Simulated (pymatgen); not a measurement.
# SiC: powder lines when the lattice is scaled

SiC, hexagonal, space group P6₃mc (No. 186); a = 3.095 Å and c = 15.170 Å. Kinematic patterns for Cu Kα₁ radiation (1.5406 Å), computed for this cell and for copies with all axes scaled by −2.0 % and +2.0 %.

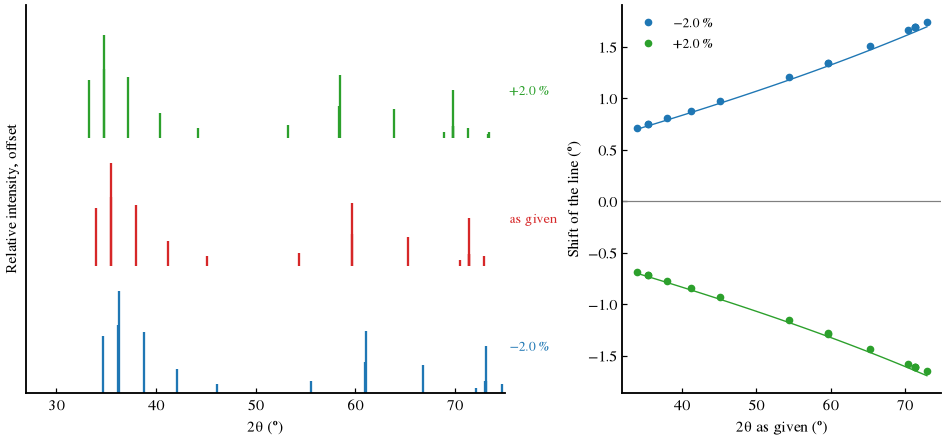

When every axis shrinks by 2.0 %, (101) at 33.94° moves by 0.71° and (203) at 72.97° by 1.74°. Differentiating Bragg's law gives Δ(2θ) = −2 tan θ · Δd/d (the curves on the right), so the same strain shifts lines at high angles most. That's why lattice constants are best taken from them.

Wall times of the underlying runs (pymatgen, X-ray powder pattern, SiC): 3 runs, 2.1 to 2.2 s each, on 1 thread of Arm Neoverse N1, shared host.
